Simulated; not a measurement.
## Single-point calculation, with input and output: InSe

InSe (P-6m2, 8 atoms in the cell), computed with DFT, PBE, dispersion d3bj, plane waves, PAW, no spin polarisation.

The structure derives from a Materials Project entry. Figures and captions count atoms from 1; the log counts them from 0 in places.

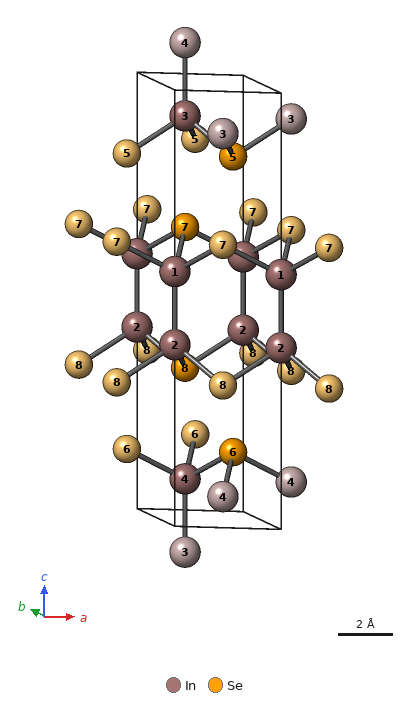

Fig. 1: The structure (ball-and-stick view of the cell of the calculation, seen slightly off an axis; neighbours outside the cell are drawn fainter; atoms are numbered from 1 in the order of the input).

### Input
```yaml
crystal:
  lattice:
    - [4.0359076259, 0.0, 0.0]
    - [-2.017953813, 3.4951985313, 0.0]
    - [0.0, 0.0, 16.6192242575]
  atoms:
    - { symbol: In, position: [0.0, 0.0, 0.5839661651] }
    - { symbol: In, position: [0.0, 0.0, 0.4160338349] }
    - { symbol: In, position: [0.3333333333, 0.6666666667, 0.916047172] }
    - { symbol: In, position: [0.3333333333, 0.6666666667, 0.083952828] }
    - { symbol: Se, position: [0.6666666667, 0.3333333333, 0.8387191827] }
    - { symbol: Se, position: [0.6666666667, 0.3333333333, 0.1612808173] }
    - { symbol: Se, position: [0.3333333333, 0.6666666667, 0.6612165713] }
    - { symbol: Se, position: [0.3333333333, 0.6666666667, 0.3387834287] }
basis:
  ecutwfc: 420
kpoints:
  mp_grid: { grid: [6, 6, 1] }
  band_path:
    path:
      - [[0.0, 0.0, 0.0], [0.5, 0.0, 0.0], [0.33333333, 0.33333333, 0.0], [0.0, 0.0, 0.0], [0.0, 0.0, 0.5], [0.5, 0.0, 0.5], [0.33333333, 0.33333333, 0.5], [0.0, 0.0, 0.5]]
      - [[0.5, 0.0, 0.5], [0.5, 0.0, 0.0]]
      - [[0.33333333, 0.33333333, 0.5], [0.33333333, 0.33333333, 0.0]]
    npoints: 14
hamiltonian:
  xc: pbe
  dispersion: d3bj
scf:
  occupations: { method: fixed }
  n_extra_bands: 20
output:
  forces: true
  stress: true
  eigenvalues: true
  populations: true
  dos: { projected: true, de: 0.02, nscf_kmesh: { grid: [9, 9, 2] } }
  bader: true
```

Run on 2 threads of Intel Xeon @ 2.50GHz (Skylake/Cascade Lake), 64 GiB of memory available, shared host.

Command:
```bash
dft run input.yaml --threads 2 --pin off --max-ram 5120MiB --backend cpu --events-out ev --progress --plain --runs-dir out
```

### What the program printed
```
scf.n_extra_bands = 20 over 58 filled bands (N_el = 116.0): the run solves 78 bands
Engine: dft, x86_64-unknown-linux-gnu
Pseudopotentials: kind: paw
Pseudopotential: In, paw, valence charge 13, recommended cutoff 420 eV (normal), In.paw
Pseudopotential: Se, paw, valence charge 16, recommended cutoff 420 eV (normal), Se.paw
Functional definition: PBE
  parameter kappa = 0.804
  parameter beta = 0.06672455060314922
  exchange = pbe_x(kappa = kappa, mu = beta*pi^2/3)
  correlation = pbe_c(beta = beta)
Crystal: 8 atoms, lattice volume = 234.436 Å³
Basis set: ecut = 420 eV, 4591 PW (Γ), exchange–correlation on 54×54×240 points (8 copies of the dense FFT grid, shifted against one another)
Bands: 78, of which v1, the nominal top of the filled ones, is band 58 counted from 1 (57 counted from 0)
Symmetry: 12 space group operations
Space group: P-6m2 (ITA 187), of the structure as read, at distance tolerance 6.2e-5 Å
k-points: 7 of 36 (time reversal used)
Non-local potential: In, projectors of the file, l = 0: 2, l = 1: 2, l = 2: 2, l = 3: 2
Non-local potential: Se, projectors of the file, l = 0: 2, l = 1: 2, l = 2: 3, l = 3: 1
PAW form: soft (Blöchl's): semilocal exchange-correlation on the pseudo side does not see the compensation charge
PAW one-centre angular grid: In, 590 points (default); XC on 64 Gauss nodes
PAW one-centre angular grid: Se, 590 points (default); XC on 64 Gauss nodes
Initial density: superposition of atomic densities (neutral atoms: chi_scale 0, normalization atom), corrected by the library's trained network
Initial wavefunctions: pseudopotential atomic-orbital guess
Functional: x = pbe(κ = 0.804, μ = 0.2195149727645171), c = pbe(β = 0.06672455060314922)
SCF iter   1: F=—  HF=-44274.149526 eV  |F-HF|=—  |Δ(HF+E_count)|=         —  Δρ=1.57e-3  dr2=1.47e-2  ethr=1.77e-3  ⟨swp⟩=5.0  Hψ=1698  notcnv=0  defer=123
preconditioner: auto → Resta (q_TF=auto, 2.426 Å⁻¹)  ε∞=2.9  [insulator: Δε(μ)=0.295 eV  Ē_g=15.522 eV  n_scr=66 (ndim 8)  ℏωp=21.1 eV  f_vac=0.082  ε∞_Penn≈2.9]
SCF iter   2: F=—  HF=-44274.142065 eV  |F-HF|=—  |Δ(HF+E_count)|=   7.46e-3  Δρ=7.36e-4  dr2=1.23e-3  ethr=1.27e-5  ⟨swp⟩=2.1  Hψ=911  notcnv=0  defer=126
SCF iter   3: F=—  HF=-44274.142114 eV  |F-HF|=—  |Δ(HF+E_count)|=   4.86e-5  Δρ=3.70e-4  dr2=2.94e-4  ethr=1.06e-6  ⟨swp⟩=2.0  Hψ=697  notcnv=0  defer=126
SCF iter   4: F=—  HF=-44274.142321 eV  |F-HF|=—  |Δ(HF+E_count)|=   2.07e-4  Δρ=9.94e-5  dr2=2.46e-5  ethr=2.54e-7  ⟨swp⟩=2.0  Hψ=711  notcnv=0  defer=121
SCF iter   5: F=—  HF=-44274.142409 eV  |F-HF|=—  |Δ(HF+E_count)|=   8.85e-5  Δρ=3.05e-5  dr2=5.84e-6  ethr=2.12e-8  ⟨swp⟩=2.0  Hψ=844  notcnv=0  defer=108
SCF iter   6: F=—  HF=-44274.142411 eV  |F-HF|=—  |Δ(HF+E_count)|=   1.97e-6  Δρ=1.12e-5  dr2=5.85e-7  ethr=5.04e-9  ⟨swp⟩=2.0  Hψ=844  notcnv=0  defer=108
SCF iter   7: F=—  HF=-44274.142411 eV  |F-HF|=—  |Δ(HF+E_count)|=   1.10e-7  Δρ=4.63e-6  dr2=1.71e-7  ethr=8.62e-11  ⟨swp⟩=13.4  Hψ=3419  notcnv=0
SCF iter   8: F=-44274.142411 eV  HF=-44274.142411 eV  |F-HF|=6.40e-10  |Δ(HF+E_count)|=   4.44e-8  Δρ=2.01e-6  dr2=1.52e-8  ethr=8.62e-11  ⟨swp⟩=4.0  Hψ=1450  notcnv=0
SCF 1 converged in 8 iterations: F = -44274.142411 eV  dr2 = 1.52e-8
  greatest PAW one-centre occupation: 1.000 electrons in one spin orbital (limit 2), on the Se atom at site 7 (counted from 0), in its partial waves of l = 2
```

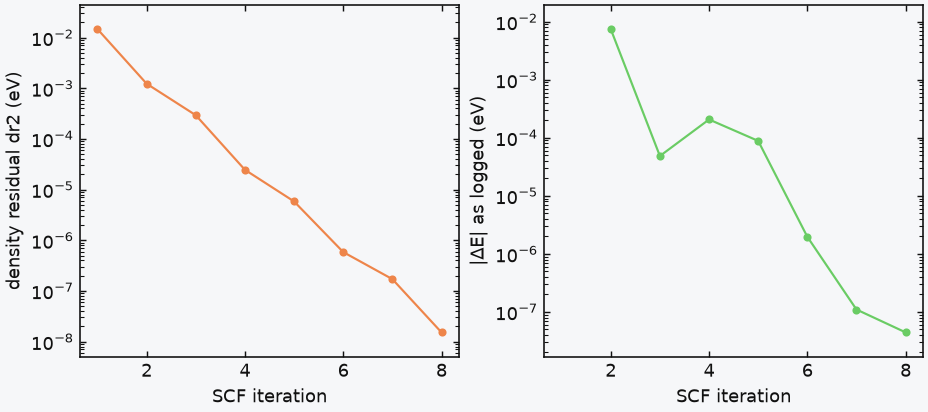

Fig. 2: Convergence of the self-consistent field: density residual dr2 and size of the energy change against the SCF iteration. The residual falls at every step.

```
NSCF: frozen V_eff on 129 k-points
NSCF: frozen V_eff on 24 k-points
SCF converged after 8 iterations
Free energy (F): -44274.142411 eV
Harris-Foulkes:  -44274.142411 eV  (|F-HF|=6.40e-10)
Internal energy: -44274.142411 eV  (E = F + TS)
E sigma→0 (E₀):  -44274.142411 eV
Fermi energy:    7.306863 eV
--- Per-component energies (eV) ---
  E_band       = -1825.589925
  E_kinetic    = 1444.880947
  E_local      = -15751.826335  (includes V_loc(G=0)·N_el)
  E_nonlocal   = -914.098611
  E_hartree    = 7261.398592
  E_xc         = -1277.265423
  E_vxc        = -788.763750  (∫ρ·V_xc dr)
  E_paw        = -24265.475551  (= ΣΔE_a)
  E_vpaw       = -338.575160  (= ΣTr[D̂ρ^β])
  E_aug_tail   = -0.002298  (compensation charges beyond the density's cutoff)
  E_ewald      = -10769.356652
  E_disp       = -2.397081  (pairwise vdW)
  E_smearing   = -0.000000  (= −TS)
  E_closure    = 0.000000  (closes the sum)
  Σ components = -44274.142411   (vs F -44274.142411, Δ=0.00e0)
--- Forces (eV/Å), atoms counted from 1 ---
  atom   1  In     0.00000000    -0.00000000    -0.00044665
  atom   2  In     0.00000000    -0.00000000     0.00044665
  atom   3  In     0.00000000     0.00000000     0.00044119
  atom   4  In     0.00000000     0.00000000    -0.00044119
  atom   5  Se    -0.00000000     0.00000000    -0.00036234
  atom   6  Se    -0.00000000     0.00000000     0.00036234
  atom   7  Se    -0.00000000     0.00000000     0.00039420
  atom   8  Se    -0.00000000     0.00000000    -0.00039420
  max |Σ_I F_I| component: 3.24e-17 eV/Å
--- Stress (GPa, compression-positive) ---
        0.002329      -0.000000       0.000000
       -0.000000       0.002329       0.000000
        0.000000       0.000000       0.000824
  P = ⅓ Tr σ = 0.0018 GPa (0.018 kbar)
--- Band table (eV; the first three rows and the last of 7) ---
  k-point 0: bands = ["-40.1844", "-40.1844", "-40.1844", "-40.1844", "-40.1814", "-40.1814", "-40.1814", "-40.1814", "-40.1574", "-40.1574", "-40.1574", "-40.1574", "-40.1543", "-40.1543", "-40.1543", "-40.1543", "-40.1474", "-40.1473", "-40.1443", "-40.1443", "-7.5421", "-7.5396", "-7.3535", "-7.3535", "-7.3509", "-7.3509", "-7.2682", "-7.2682", "-7.2660", "-7.2660", "-7.2621", "-7.2621", "-7.2596", "-7.2596", "-7.0853", "-7.0853", "-7.0826", "-7.0826", "-7.0610", "-7.0536", "-6.2248", "-6.0955", "-5.9085", "-5.7674", "0.9431", "1.3149", "2.9535", "3.8972", "5.7099", "5.8573", "5.8573", "5.9271", "5.9271", "6.0651", "6.0651", "6.1435", "6.1435", "7.3069", "7.6039", "9.0018", "9.3139", "9.4052", "11.4512", "11.4512", "11.5487", "11.5487", "12.4112", "12.6931", "12.6931", "12.8414", "12.8414", "13.0681", "14.7431", "15.1242", "15.8827", "15.8827", "15.9991", "16.1780"]
  k-point 1: bands = ["-40.1844", "-40.1844", "-40.1843", "-40.1843", "-40.1814", "-40.1814", "-40.1814", "-40.1814", "-40.1574", "-40.1574", "-40.1574", "-40.1574", "-40.1543", "-40.1543", "-40.1543", "-40.1543", "-40.1473", "-40.1473", "-40.1442", "-40.1442", "-7.5438", "-7.5413", "-7.4352", "-7.4247", "-7.3661", "-7.3539", "-7.3509", "-7.3482", "-7.2690", "-7.2665", "-7.2504", "-7.2483", "-7.2482", "-7.2458", "-7.1252", "-7.1207", "-7.0875", "-7.0848", "-6.9940", "-6.9920", "-5.9490", "-5.8344", "-5.6629", "-5.5362", "1.1242", "1.3636", "3.0557", "3.3577", "4.5431", "4.6628", "4.9107", "5.5209", "5.5829", "5.6214", "5.7954", "5.9114", "6.1694", "7.0510", "8.8315", "9.3416", "9.9309", "10.0538", "10.8989", "10.9450", "11.6433", "11.7047", "11.7755", "12.0571", "12.9611", "13.1789", "13.4036", "13.5981", "14.0192", "14.4573", "15.2717", "15.4625", "15.7133", "15.7201"]
  k-point 2: bands = ["-40.1844", "-40.1844", "-40.1842", "-40.1842", "-40.1814", "-40.1814", "-40.1812", "-40.1812", "-40.1574", "-40.1574", "-40.1574", "-40.1574", "-40.1544", "-40.1544", "-40.1543", "-40.1543", "-40.1473", "-40.1473", "-40.1442", "-40.1442", "-7.6084", "-7.5982", "-7.4994", "-7.4860", "-7.4851", "-7.4813", "-7.3509", "-7.3481", "-7.2823", "-7.2797", "-7.2151", "-7.2148", "-7.2128", "-7.2123", "-7.1438", "-7.1404", "-7.0912", "-7.0886", "-6.9420", "-6.9398", "-5.3707", "-5.2807", "-5.1595", "-5.0637", "1.1436", "1.2840", "2.1484", "2.4350", "3.4238", "4.1471", "4.1757", "4.9883", "5.1326", "5.3098", "5.3805", "5.4821", "5.9699", "6.2795", "8.7466", "8.8264", "9.3183", "9.3871", "11.0337", "11.1782", "11.1955", "11.4162", "11.6185", "11.9471", "13.6486", "13.8839", "14.1658", "14.1848", "14.3242", "14.5282", "15.0390", "15.4035", "15.5956", "16.0513"]
  k-point 6: bands = ["-40.1843", "-40.1843", "-40.1843", "-40.1843", "-40.1813", "-40.1813", "-40.1813", "-40.1813", "-40.1574", "-40.1574", "-40.1574", "-40.1574", "-40.1544", "-40.1544", "-40.1543", "-40.1543", "-40.1472", "-40.1472", "-40.1441", "-40.1441", "-7.6490", "-7.6479", "-7.5533", "-7.5526", "-7.4838", "-7.4809", "-7.3739", "-7.3712", "-7.2619", "-7.2593", "-7.2236", "-7.2211", "-7.2110", "-7.2087", "-7.1197", "-7.1184", "-7.1167", "-7.1154", "-6.9188", "-6.9165", "-4.8065", "-4.8035", "-4.7432", "-4.7403", "1.0736", "1.0797", "1.8403", "1.8543", "3.3046", "3.3779", "3.5964", "3.7099", "4.5168", "4.7661", "5.1399", "5.2520", "5.3959", "5.5891", "9.0444", "9.0472", "9.4840", "9.6671", "10.5091", "10.6217", "11.6222", "11.6417", "12.8456", "12.8474", "13.6934", "14.0023", "14.0533", "14.1400", "14.8561", "15.2704", "15.6216", "15.6449", "15.6678", "15.8062"]
--- Löwdin populations: 8 sites ---
  site symbol       q [e]
     0     In     12.7664
     1     In     12.7664
     2     In     12.7678
     3     In     12.7678
     4     Se     16.1839
     5     Se     16.1839
     6     Se     16.1774
     7     Se     16.1774
  spilling = 0.001801 (of n_electrons = 116.000000)
--- Bader charges: 8 sites ---
  site symbol  charge [e]  shift [e]
     0     In      0.6910     0.0017
     1     In      0.6910     0.0017
     2     In      0.6927     0.0017
     3     In      0.6927     0.0017
     4     Se     -0.6916     0.0017
     5     Se     -0.6916     0.0017
     6     Se     -0.6921     0.0017
     7     Se     -0.6921     0.0017
  estimated error of the sums over rays = 3.0e-4 e
```

### File bader_charges.tsv
```
# site	symbol	x_ang	y_ang	z_ang	partial_charge_e	electrons	volume_ang3	relative_density_drop	shared_charge_e	partial_wave_shift_e
# quadrature_error_electrons = 3.0e-4
0	In	0.0000	0.0000	9.7051	0.69102	48.30898	25.40	-	0.69102	0.00167
1	In	0.0000	0.0000	6.9142	0.69104	48.30896	25.40	-	0.69104	0.00167
2	In	0.0000	2.3301	15.2240	0.69269	48.30731	25.26	-	0.69269	0.00166
3	In	0.0000	2.3301	1.3952	0.69269	48.30731	25.26	-	0.69269	0.00166
4	Se	2.0180	1.1651	13.9389	-0.69163	34.69163	33.42	-	-0.69163	0.00166
5	Se	2.0180	1.1651	2.6804	-0.69164	34.69164	33.42	-	-0.69164	0.00166
6	Se	0.0000	2.3301	10.9889	-0.69208	34.69208	33.15	-	-0.69208	0.00167
7	Se	0.0000	2.3301	5.6303	-0.69209	34.69209	33.15	-	-0.69209	0.00167
```

### Summary

```json
{"quantity": "outcome", "value": "converged"}
{"quantity": "space group (tolerance 0.01 Å)", "value": "P-6m2 (187)"}
{"quantity": "electrons treated", "value": "116"}
{"quantity": "free energy", "value": "−44274.1424 eV"}
{"quantity": "Fermi energy", "value": "7.307 eV"}
{"quantity": "gap on the k-point mesh", "value": "0.30 eV"}
{"quantity": "gap on the band path", "value": "0.30 eV"}
{"quantity": "pressure", "value": "0.00 GPa"}
{"quantity": "largest force (length of the vector)", "value": "under 0.001 eV/Å"}
{"quantity": "wall time", "value": "1.8 min (CPU time 3.6 min)"}
{"quantity": "peak memory", "value": "1.4 GiB"}
```

### Remarks

These settings are looser than, or depart from, a standard set-up, so the numbers are not reference values for this system.
